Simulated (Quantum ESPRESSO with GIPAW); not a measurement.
# Off-centring in BaHfO3 seen by 137Ba

In the cubic cell the series varies the shift of Hf along [001] from the centre of its octahedron, all other atoms held. GIPAW with PBEsol and plane-wave PAW files from pslibrary 1.0.0 recipes (Ba spn, Hf spn, O n), cutoffs 55 and 330 Ry, a 6×6×6 mesh in every shielding run (Quantum ESPRESSO with GIPAW, a patched development version), without spin-orbit coupling. The atoms are held where the series puts them. The cells were built for this series from an entry of the Crystallography Open Database, taken as a prototype, and need not be stable phases.

One member of the series, BaHfO3 (P4mm) at 0.12 Å, as used in the shielding run:

```xyz
5
Lattice="4.1913 0.0000 0.0000 0.0000 4.1913 0.0000 0.0000 0.0000 4.1913" Properties=species:S:1:pos:R:3 pbc="T T T"
Ba    0.0000    0.0000    0.0000
Hf    2.0957    2.0957    2.2157
O     2.0957    2.0957    0.0000
O     2.0957    0.0000    2.0957
O     0.0000    2.0957    2.0957
```

| shift d (Å) | d² (Å²) | mean bond at Ba (Å) | σ_iso of Ba (ppm) |
| --- | --- | --- | --- |
| 0 | 0.0000 | 2.9637 | 4893.66 |
| 0.03 | 0.0009 | 2.9637 | 4893.53 |
| 0.06 | 0.0036 | 2.9637 | 4893.05 |
| 0.09 | 0.0081 | 2.9637 | 4892.34 |
| 0.12 | 0.0144 | 2.9637 | 4891.24 |
| 0.15 | 0.0225 | 2.9637 | 4889.70 |
| 0.18 | 0.0324 | 2.9637 | ? |
| 0.21 | 0.0441 | 2.9637 | 4885.35 |
| 0.24 | 0.0576 | 2.9637 | 4882.43 |

**Task.** Fit σ_iso of Ba against x, the square of the shift in Å²; judge whether a straight line is enough, and predict the withheld row (x = 0.0324 Å²).

1. The 8 known rows give Σx = 0.1512, Σy = 39121.30, Σx² = 0.00605556 and Σxy = 738.771120.

2. Slope b = (nΣxy − ΣxΣy)/(nΣx² − (Σx)²) = -194.33 and intercept a = (Σy − bΣx)/n = 4893.84 ppm.

3. Residuals y − a − bx, in the order of the table: -0.18, -0.13, -0.09, +0.08, +0.20, +0.24, +0.08, -0.21 ppm; r.m.s. 0.16 ppm, R² = 0.998. They bend, and a quadratic term takes most of them away: y = 4893.6739 − 163.5934 x − 554.1828 x², r.m.s. 0.024 ppm.

4. At x = 0.0324 Å², inside the fitted range, the line gives 4887.54 ppm and the parabola 4887.79 ppm.

5. The run gives 4887.76 ppm. The line misses by -0.22 ppm, the parabola by +0.03 ppm; that is within twice the r.m.s. of the parabola. Verdict: a line is not enough; the parabola both fits and predicts better.

Between neighbouring rows of the full table the slope is -1.4 ppm for 0.01 Å² of d² at the low end and -2.2 at the high end. The cubic cell has a mirror across the shift, so a quantity of the moved atom, or a mean over an element, is even in d: hence the fit against d². The macroscopic shape term is left out. It is common to all sites of a cell; for a sphere, judged roughly from the xx and yy parts of the valence susceptibility, it lies between 6.6 and 7.5 ppm in these runs.

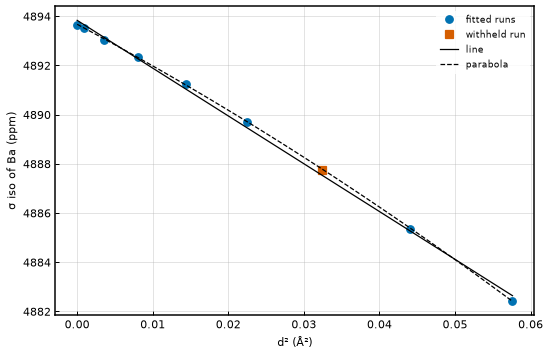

σ_iso of Ba against d².

Wall times in the study that this comes from, which may hold more runs than are used here (PBEsol, BaHfO3, 5 atoms, k-mesh 6×6×6, cutoff 55 Ry), on shared hosts:

| program | run | hardware | runs | wall time |
| --- | --- | --- | --- | --- |
| Quantum ESPRESSO's pw.x | SCF | 4 MPI ranks of Arm Neoverse V1 | 12 | 30 to 96 s each |
| Quantum ESPRESSO's gipaw.x | NMR shieldings | 4 MPI ranks of Arm Neoverse V1 | 6 | 3.8 to 7.9 min each |
| Quantum ESPRESSO's pw.x | SCF | 4 MPI ranks of Arm Neoverse V2 | 6 | 30 to 79 s each |
| Quantum ESPRESSO's gipaw.x | NMR shieldings | 4 MPI ranks of Arm Neoverse V2 | 3 | 6.1 to 6.7 min each |

Each time is that of one step. Some steps read the files of earlier runs, which need not all be listed here.

[Logs are printed without paths, hosts, clocks, repeated set-up lines and the standing remarks that a program may print on its own settings, such as how far it seeks lower states.]

[Hosts, paths, dates, database ids (printed as entryN), source tags and the programs' standing remarks are cut or masked in the printed files.]

[This study's Quantum ESPRESSO runs used a patched development version (8.0dev).]
